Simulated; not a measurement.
## Run report: TaF$_{3}$, single-point calculation

System: TaF$_{3}$ (Pm-3m, 4 atoms in the cell).
Method: DFT PBE, scalar-relativistic, plane waves, PAW, spin-polarised.

The structure derives from an entry of the Crystallography Open Database.

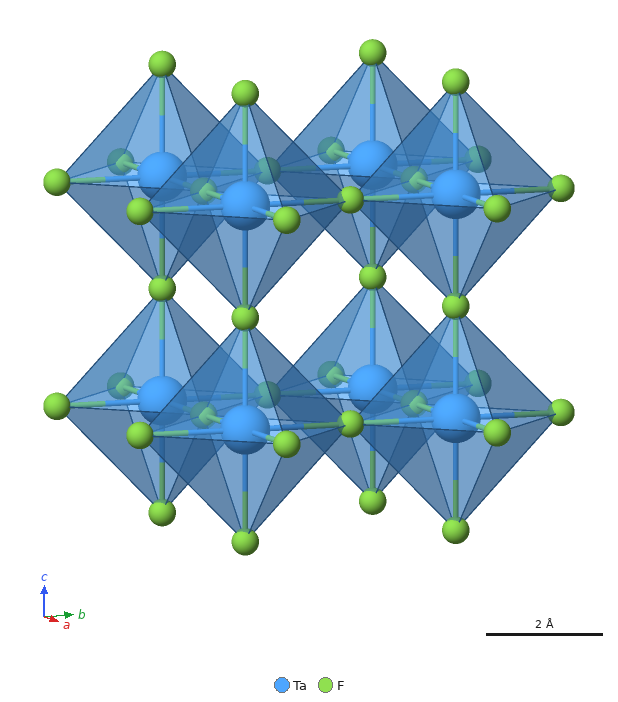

Figure 1. The input geometry (polyhedral view of the cell of the calculation, seen slightly off an axis; polyhedra are completed across the faces of the cell). An atom can appear more than once, as a periodic image.

The input
```yaml
crystal:
  lattice:
    - [3.9012005946, 0.0, 0.0]
    - [0.0, 3.9012005946, 0.0]
    - [0.0, 0.0, 3.9012005946]
  atoms:
    - { symbol: Ta, position: [0.0, 0.0, 0.0], spin: 2.0 }
    - { symbol: F, position: [0.5, 0.0, 0.0] }
    - { symbol: F, position: [0.0, 0.5, 0.0] }
    - { symbol: F, position: [0.0, 0.0, 0.5] }
basis:
  ecutwfc: 420
  ecutrho_ratio: 4
kpoints:
  mp_grid: { grid: [10, 10, 10] }
hamiltonian:
  xc: pbe
scf:
  occupations: { method: gaussian, width: 0.05 }
output:
  forces: true
  stress: true
  eigenvalues: true
  populations: true
magnetization:
  spin_polarized: true
```

Launch command:
```bash
dft run input.yaml --threads 4 --pin off --max-ram 9216MiB --backend cpu --events-out ev --progress --plain --runs-dir out
```

What the program printed
```
Engine: dft, aarch64-unknown-linux-gnu
Pseudopotentials: kind: paw
Pseudopotential: Ta, paw, valence charge 13, recommended cutoff 420 eV (normal), Ta.paw
Pseudopotential: F, paw, valence charge 7, recommended cutoff 420 eV (normal), F.paw
Functional definition: PBE
  parameter kappa = 0.804
  parameter beta = 0.06672455060314922
  exchange = pbe_x(kappa = kappa, mu = beta*pi^2/3)
  correlation = pbe_c(beta = beta)
Crystal: 4 atoms, lattice volume = 59.374 Å³
Basis set: ecut = 420 eV, 1189 PW (Γ), exchange–correlation on 54×54×54 points (8 copies of the dense FFT grid, shifted against one another)
Bands: 22, of which v1, the nominal top of the filled ones, is band 17 counted from 1 (16 counted from 0)
Symmetry: 48 space group operations
Space group: Pm-3m (ITA 221), of the structure as read, at distance tolerance 3.9e-5 Å
Magnetic group: BNS 221.92 (UNI 1594), of the structure as read, at distance tolerance 3.9e-5 Å
k-points: 56 of 1000
Non-local potential: Ta, projectors of the file, l = 0: 3, l = 1: 2, l = 2: 2, l = 3: 1
Non-local potential: F, projectors of the file, l = 0: 2, l = 1: 2, l = 2: 1
PAW form: soft (Blöchl's): semilocal exchange-correlation on the pseudo side does not see the compensation charge
PAW one-centre angular grid: Ta, 590 points (default); XC on 64 Gauss nodes
PAW one-centre angular grid: F, 110 points (default); XC on 64 Gauss nodes
Initial density: superposition of atomic densities (chi_scale 0.1, normalization cell, long waves kept (reshape's long-wave potential 0.01 eV rms))
Starting moments: Σ|m| = 2 μB on 1 of 4 sites
Initial wavefunctions: pseudopotential atomic-orbital guess
Functional: x = pbe(κ = 0.804, μ = 0.2195149727645171), c = pbe(β = 0.06672455060314922)
SCF iter   1: F=—  HF=-12359.521310 eV  |F-HF|=—  |Δ(HF+E_count)|=         —  Δρ=6.14e-2 (↑4.67e-2 ↓6.14e-2)  dr2=7.25e0  dr2_m=1.95e-1  M=0.740 μB ∫|m|=0.778 μB  β_m=0.30  ethr=3.10e-3  ⟨swp⟩=6.0  Hψ=11987  notcnv=0
Mixer restart at iter 1: flushing history
preconditioner: auto → none  [metal: Δε(μ)=0.007 eV  Ē_g=10.639 eV  σ=0.050 eV  W_gap=0.07  n_scr=18 (ndim 8)  ℏωp=21.6 eV  f_vac=0.178  D(μ)=3.01/eV (n_scr^D=26)  sad-step TF]
SCF iter   2: F=—  HF=-12358.929181 eV  |F-HF|=—  |Δ(HF+E_count)|=   5.92e-1  Δρ=3.97e-2 (↑2.58e-2 ↓3.97e-2)  dr2=3.48e0  dr2_m=9.89e-2  M=0.740 μB ∫|m|=0.767 μB  β_m=0.55  ethr=3.10e-3  ⟨swp⟩=2.4  Hψ=5082  notcnv=0  defer=89
SCF iter   3: F=—  HF=-12357.814968 eV  |F-HF|=—  |Δ(HF+E_count)|=    1.11e0  Δρ=1.06e-2 (↑7.03e-3 ↓1.06e-2)  dr2=1.19e-1  dr2_m=6.71e-3  M=0.721 μB ∫|m|=0.729 μB  β_m=0.56  ethr=3.10e-3  ⟨swp⟩=3.2  Hψ=6030  notcnv=0  defer=93
SCF iter   4: F=—  HF=-12357.767776 eV  |F-HF|=—  |Δ(HF+E_count)|=   4.72e-2  Δρ=2.93e-3 (↑2.93e-3 ↓1.80e-3)  dr2=4.90e-3  dr2_m=1.18e-3  M=0.695 μB ∫|m|=0.701 μB  β_m=0.67  ethr=3.49e-4  ⟨swp⟩=2.6  Hψ=4936  notcnv=0  defer=88
SCF iter   5: F=—  HF=-12357.792118 eV  |F-HF|=—  |Δ(HF+E_count)|=   2.43e-2  Δρ=9.05e-4 (↑9.05e-4 ↓5.51e-4)  dr2=1.99e-4  dr2_m=2.61e-4  M=0.675 μB ∫|m|=0.680 μB  β_m=0.84  ethr=1.44e-5  ⟨swp⟩=2.0  Hψ=4920  notcnv=0  defer=88
SCF iter   6: F=—  HF=-12357.793573 eV  |F-HF|=—  |Δ(HF+E_count)|=   1.45e-3  Δρ=4.41e-4 (↑4.07e-4 ↓4.41e-4)  dr2=2.20e-5  dr2_m=9.16e-5  M=0.648 μB ∫|m|=0.653 μB  β_m=0.92  ethr=5.84e-7  ⟨swp⟩=2.5  Hψ=4448  notcnv=0  defer=88
SCF iter   7: F=—  HF=-12357.793255 eV  |F-HF|=—  |Δ(HF+E_count)|=   3.17e-4  Δρ=8.29e-4 (↑8.28e-4 ↓8.29e-4)  dr2=1.96e-5  dr2_m=3.67e-4  M=0.592 μB ∫|m|=0.596 μB  β_m=0.92  ethr=6.46e-8  ⟨swp⟩=2.2  Hψ=4419  notcnv=0  defer=88
SCF iter   8: F=—  HF=-12357.792961 eV  |F-HF|=—  |Δ(HF+E_count)|=         —  Δρ=4.65e-4 (↑4.65e-4 ↓4.61e-4)  dr2=7.35e-6  dr2_m=1.14e-4  M=0.641 μB ∫|m|=0.646 μB  β_m=0.92  ethr=5.76e-8  ⟨swp⟩=2.0  Hψ=4346  notcnv=0  defer=88
Mixer restart at iter 8: flushing history
SCF iter   9: F=—  HF=-12357.793106 eV  |F-HF|=—  |Δ(HF+E_count)|=   1.45e-4  Δρ=6.15e-4 (↑6.15e-4 ↓5.93e-4)  dr2=1.01e-5  dr2_m=1.95e-4  M=0.612 μB ∫|m|=0.617 μB  β_m=0.62  ethr=2.16e-8  ⟨swp⟩=2.5  Hψ=4567  notcnv=0  defer=88
SCF iter  10: F=-12357.793325 eV  HF=-12357.793662 eV  |F-HF|=3.37e-4  |Δ(HF+E_count)|=         —  Δρ=1.29e-3 (↑1.29e-3 ↓1.29e-3)  dr2=2.77e-4  dr2_m=8.11e-4  M=0.560 μB ∫|m|=0.565 μB  β_m=0.96  ethr=2.16e-8  ⟨swp⟩=3.1  Hψ=5473  notcnv=0  defer=88
Mixer restart at iter 10: flushing history
SCF iter  11: F=—  HF=-12357.798244 eV  |F-HF|=—  |Δ(HF+E_count)|=   4.58e-3  Δρ=3.61e-3 (↑3.61e-3 ↓3.57e-3)  dr2=5.61e-4  dr2_m=6.79e-3  M=0.380 μB ∫|m|=0.386 μB  β_m=0.98  ethr=2.16e-8  ⟨swp⟩=3.7  Hψ=6670  notcnv=0  defer=88  recentre
SCF iter  12: F=—  HF=-12357.797492 eV  |F-HF|=—  |Δ(HF+E_count)|=   7.52e-4  Δρ=3.38e-3 (↑3.38e-3 ↓3.34e-3)  dr2=8.65e-4  dr2_m=5.80e-3  M=0.404 μB ∫|m|=0.410 μB  β_m=0.65  ethr=2.16e-8  ⟨swp⟩=2.1  Hψ=4353  notcnv=0  defer=88
SCF iter  13: F=-12357.799485 eV  HF=-12357.800437 eV  |F-HF|=9.52e-4  |Δ(HF+E_count)|=   2.94e-3  Δρ=3.78e-3 (↑3.73e-3 ↓3.78e-3)  dr2=7.25e-5  dr2_m=7.65e-3  M=0.313 μB ∫|m|=0.319 μB  β_m=0.40  ethr=2.16e-8  ⟨swp⟩=3.5  Hψ=6226  notcnv=0  defer=88
SCF iter  14: F=-12357.800609 eV  HF=-12357.800803 eV  |F-HF|=1.94e-4  |Δ(HF+E_count)|=   3.66e-4  Δρ=2.69e-3 (↑2.60e-3 ↓2.69e-3)  dr2=2.87e-5  dr2_m=3.81e-3  M=0.285 μB ∫|m|=0.290 μB  β_m=0.59  ethr=2.16e-8  ⟨swp⟩=3.1  Hψ=6119  notcnv=0  defer=88
SCF iter  15: F=-12357.800788 eV  HF=-12357.800949 eV  |F-HF|=1.62e-4  |Δ(HF+E_count)|=   1.46e-4  Δρ=2.24e-3 (↑2.13e-3 ↓2.24e-3)  dr2=3.47e-5  dr2_m=2.61e-3  M=0.281 μB ∫|m|=0.285 μB  β_m=0.80  ethr=2.16e-8  ⟨swp⟩=2.6  Hψ=4586  notcnv=0  defer=88
SCF iter  16: F=-12357.800973 eV  HF=-12357.800924 eV  |F-HF|=4.89e-5  |Δ(HF+E_count)|=   2.53e-5  Δρ=1.09e-3 (↑9.22e-4 ↓1.09e-3)  dr2=6.02e-5  dr2_m=5.46e-4  M=0.276 μB ∫|m|=0.279 μB  β_m=0.90  ethr=2.16e-8  ⟨swp⟩=3.0  Hψ=5978  notcnv=0  defer=88
SCF iter  17: F=-12357.801009 eV  HF=-12357.800966 eV  |F-HF|=4.26e-5  |Δ(HF+E_count)|=   4.22e-5  Δρ=4.95e-4 (↑3.94e-4 ↓4.95e-4)  dr2=8.12e-5  dr2_m=9.70e-5  M=0.275 μB ∫|m|=0.278 μB  β_m=0.95  ethr=2.16e-8  ⟨swp⟩=2.4  Hψ=4467  notcnv=0  defer=88
SCF iter  18: F=-12357.801015 eV  HF=-12357.801000 eV  |F-HF|=1.52e-5  |Δ(HF+E_count)|=   3.35e-5  Δρ=3.54e-4 (↑3.54e-4 ↓3.20e-4)  dr2=1.00e-4  dr2_m=4.99e-5  M=0.274 μB ∫|m|=0.277 μB  β_m=0.90  ethr=2.16e-8  ⟨swp⟩=2.0  Hψ=4304  notcnv=0  defer=88
SCF iter  19: F=-12357.801015 eV  HF=-12357.801013 eV  |F-HF|=2.39e-6  |Δ(HF+E_count)|=   1.33e-5  Δρ=3.27e-4 (↑3.27e-4 ↓2.72e-4)  dr2=9.79e-5  dr2_m=3.34e-5  M=0.274 μB ∫|m|=0.277 μB  β_m=0.95  ethr=2.16e-8  ⟨swp⟩=2.1  Hψ=3931  notcnv=0  defer=88
SCF iter  20: F=-12357.800982 eV  HF=-12357.801058 eV  |F-HF|=7.69e-5  |Δ(HF+E_count)|=   4.56e-5  Δρ=3.81e-4 (↑3.81e-4 ↓2.07e-4)  dr2=1.07e-4  dr2_m=1.96e-5  M=0.275 μB ∫|m|=0.277 μB  β_m=0.94  ethr=2.16e-8  ⟨swp⟩=3.0  Hψ=5044  notcnv=0  defer=88
SCF iter  21: F=-12357.801045 eV  HF=-12357.801051 eV  |F-HF|=6.35e-6  |Δ(HF+E_count)|=   7.07e-6  Δρ=2.63e-4 (↑2.63e-4 ↓2.35e-4)  dr2=1.58e-6  dr2_m=3.36e-5  M=0.273 μB ∫|m|=0.275 μB  β_m=0.93  ethr=2.16e-8  ⟨swp⟩=3.0  Hψ=5110  notcnv=0  defer=88
SCF iter  22: F=-12357.801048 eV  HF=-12357.801048 eV  |F-HF|=2.37e-8  |Δ(HF+E_count)|=   3.46e-6  Δρ=9.63e-6 (↑6.31e-6 ↓9.63e-6)  dr2=2.86e-8  dr2_m=2.34e-8  M=0.274 μB ∫|m|=0.276 μB  β_m=0.89  ethr=4.65e-9  ⟨swp⟩=2.4  Hψ=4425  notcnv=0  defer=88
SCF iter  23: F=-12357.801048 eV  HF=-12357.801048 eV  |F-HF|=7.80e-10  |Δ(HF+E_count)|=   7.49e-9  Δρ=2.15e-6 (↑2.15e-6 ↓6.30e-7)  dr2=1.99e-9  dr2_m=6.15e-10  M=0.274 μB ∫|m|=0.276 μB  β_m=0.90  ethr=8.40e-11  ⟨swp⟩=2.0  Hψ=4392  notcnv=0  defer=88
SCF iter  24: F=-12357.801048 eV  HF=-12357.801048 eV  |F-HF|=5.46e-12  |Δ(HF+E_count)|=  3.57e-10  Δρ=1.70e-7 (↑1.70e-7 ↓1.47e-7)  dr2=1.87e-12  dr2_m=1.33e-11  M=0.274 μB ∫|m|=0.276 μB  β_m=0.95  ethr=5.86e-12  ⟨swp⟩=2.1  Hψ=4111  notcnv=0  defer=88
SCF iter  25: F=-12357.801048 eV  HF=-12357.801048 eV  |F-HF|=5.46e-12  |Δ(HF+E_count)|=  3.64e-12  Δρ=2.11e-8 (↑9.73e-9 ↓2.11e-8)  dr2=3.72e-13  dr2_m=9.57e-14  M=0.274 μB ∫|m|=0.276 μB  ethr=1.00e-12  ⟨swp⟩=4.5  Hψ=6909  notcnv=0
SCF 1 converged in 25 iterations: F = -12357.801048 eV  dr2 = 3.72e-13
  greatest PAW one-centre occupation: 0.999 electrons in one spin orbital (limit 2), on the Ta atom at site 0 (counted from 0), in its partial waves of l = 0
Initial density: read from a saved state, or passed on in memory by an earlier SCF of this step, an earlier step, the calling program or the single point that the run made first
Starting moments: Σ|m| = 2 μB on 1 of 4 sites; this step starts from the density that it was given
Initial wavefunctions: those read from a saved state, or passed on in memory by an earlier step or the calling program
iter 1 solved again at ethr=1.00e-12 eV; its pass at ethr=2.94e-6 eV (dr2=3.43e-13 eV) is discarded
SCF iter   1: F=—  HF=-12357.801048 eV  |F-HF|=—  |Δ(HF+E_count)|=         —  Δρ=2.08e-8 (↑9.95e-9 ↓2.08e-8)  dr2=3.53e-13  dr2_m=9.48e-14  M=0.274 μB ∫|m|=0.276 μB  ethr=1.00e-12  ⟨swp⟩=1.0  Hψ=13213  notcnv=0
preconditioner: auto → none  [metal: Δε(μ)=0.007 eV  Ē_g=11.753 eV  σ=0.050 eV  W_gap=0.08  n_scr=18 (ndim 8)  ℏωp=21.6 eV  f_vac=0.268  D(μ)=2.16/eV (n_scr^D=18)]
SCF iter   2: F=—  HF=-12357.768710 eV  |F-HF|=—  |Δ(HF+E_count)|=   3.23e-2  Δρ=4.13e-3 (↑4.13e-3 ↓3.54e-3)  dr2=1.59e-2  dr2_m=1.73e-3  M=1.387 μB ∫|m|=1.396 μB  ethr=2.94e-6  ⟨swp⟩=1.0  Hψ=13903  notcnv=0
SCF iter   3: F=—  HF=-12357.765471 eV  |F-HF|=—  |Δ(HF+E_count)|=   3.24e-3  Δρ=2.05e-3 (↑1.45e-3 ↓2.05e-3)  dr2=3.50e-3  dr2_m=1.40e-4  M=1.366 μB ∫|m|=1.376 μB  ethr=2.94e-6  ⟨swp⟩=1.0  Hψ=8023  notcnv=0
an SCF towards Hund's moment on open shells that bore less, with the run's symmetry operations kept, reached no lower state that the run goes on to. This is no proof of a minimum
at 9 of the mixer's solves, the last at iteration 19, it left a direction of its history that read negative out of its fit and stepped the other way along it
SCF converged after 25 iterations
Magnetization: 0.2739 μB (17.1370 up, 16.8630 down)
Absolute magnetization: 0.2764 μB (∫|ρ↑−ρ↓|, with the PAW one-centre terms)
Spin contamination: 0.0003 ħ² per cell (⟨S²⟩ above its minimum at these occupations)
Per-site moments (μB) at R_I (Å): [(0.10253394218237094, 0.8046226226362501), (0.0071464562136030725, 0.8046226226362501), (0.007146456213602619, 0.8046226226362501), (0.007146456213602863, 0.8046226226362501)]
Free energy (F): -12357.801048 eV
Harris-Foulkes:  -12357.801048 eV  (|F-HF|=5.46e-12)
Internal energy: -12357.798351 eV  (E = F + TS)
E sigma→0 (E₀):  -12357.799699 eV
Entropy (-TS):   -0.002697 eV (-0.674 meV/atom)
Fermi energy:    10.257322 eV
--- Per-component energies (eV) ---
  E_band       = -370.823799
  E_kinetic    = 998.442294
  E_local      = -3352.848649  (includes V_loc(G=0)·N_el)
  E_nonlocal   = 237.592285
  E_hartree    = 1285.760804
  E_xc         = -458.096491
  E_vxc        = -511.167897  (∫ρ·V_xc dr)
  E_paw        = -9001.231719  (= ΣΔE_a)
  E_vpaw       = -314.369417  (= ΣTr[D̂ρ^β])
  E_aug_tail   = 0.005989  (compensation charges beyond the density's cutoff)
  E_ewald      = -2067.422864
  E_smearing   = -0.002697  (= −TS)
  E_closure    = 0.000000  (closes the sum)
  Σ components = -12357.801048   (vs F -12357.801048, Δ=0.00e0)
--- Forces (eV/Å), atoms counted from 1 ---
  atom   1  Ta    -0.00000000     0.00000000     0.00000000
  atom   2  F      0.00000000    -0.00000000     0.00000000
  atom   3  F      0.00000000    -0.00000000     0.00000000
  atom   4  F      0.00000000     0.00000000    -0.00000000
  max |Σ_I F_I| component: 2.57e-29 eV/Å
--- Stress (GPa, compression-positive) ---
       25.554328       0.000000       0.000000
        0.000000      25.554328       0.000000
        0.000000       0.000000      25.554328
  P = ⅓ Tr σ = 25.5543 GPa (255.543 kbar)
--- Band table (eV; the first three rows and the last of 112) ---
  k-point 0 ↑: bands = ["-59.9333", "-26.8251", "-26.8251", "-26.8251", "-18.8649", "-18.5644", "-18.5644", "0.0522", "0.0522", "0.0522", "0.9658", "0.9658", "0.9658", "1.0210", "1.0210", "1.0210", "8.9073", "8.9073", "8.9073", "9.7265", "12.8381", "12.8381"]
  k-point 1 ↑: bands = ["-59.9332", "-26.8641", "-26.8245", "-26.8245", "-18.8294", "-18.5637", "-18.4846", "-0.1201", "0.0558", "0.0558", "0.8406", "0.9100", "0.9100", "0.9529", "1.0093", "1.0093", "8.9154", "9.0602", "9.0602", "9.8821", "12.8507", "13.1210"]
  k-point 2 ↑: bands = ["-59.9328", "-26.9629", "-26.8230", "-26.8230", "-18.7869", "-18.5621", "-18.2220", "-0.7148", "0.0671", "0.0671", "0.5719", "0.7424", "0.7424", "0.9191", "1.0067", "1.0067", "8.9368", "9.4598", "9.4598", "10.3023", "12.8827", "13.7292"]
  k-point 55 ↓: bands = ["-59.8289", "-27.0588", "-27.0588", "-27.0588", "-17.3834", "-17.3834", "-17.3834", "-2.4049", "-2.4049", "-2.3558", "-1.1016", "-1.1016", "-1.1016", "1.6404", "1.6404", "1.6404", "12.1282", "12.1282", "12.1282", "13.9198", "17.7926", "17.7926"]
--- Löwdin populations: 4 sites ---
  site symbol       q [e]    m [muB]
     0     Ta     11.7809     0.2536
     1      F      7.3744     0.0051
     2      F      7.3744     0.0051
     3      F      7.3744     0.0051
  spilling = 0.002821 (of n_electrons = 34.000000)
```

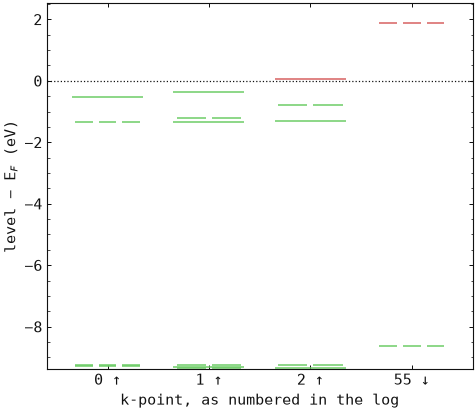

Figure 2. Kohn–Sham levels near the Fermi level (dotted) at the few k-points that the log prints; levels within 0.02 eV of each other stand side by side. The system is metallic on the full mesh.

Key numbers

```csv
quantity,value
outcome,converged
space group (tolerance 0.01 Å),Pm-3m (221)
electrons treated,34
free energy,−12357.8010 eV
Fermi energy,10.257 eV
gap on the k-point mesh,none (metallic)
net moment of the cell,0.27 μB
integrated absolute moment,0.28 μB
pressure,25.55 GPa
largest force (length of the vector),under 0.001 eV/Å
hardware,"4 threads of Arm Neoverse V2, 112 GiB of memory available, shared host"
wall time,9.2 s (CPU time 33 s)
peak memory,0.61 GiB
```

Notes

Spin–orbit coupling is left out, which matters for Ta. The cell is under a pressure of 26 GPa at this level, so it is not at its equilibrium volume.
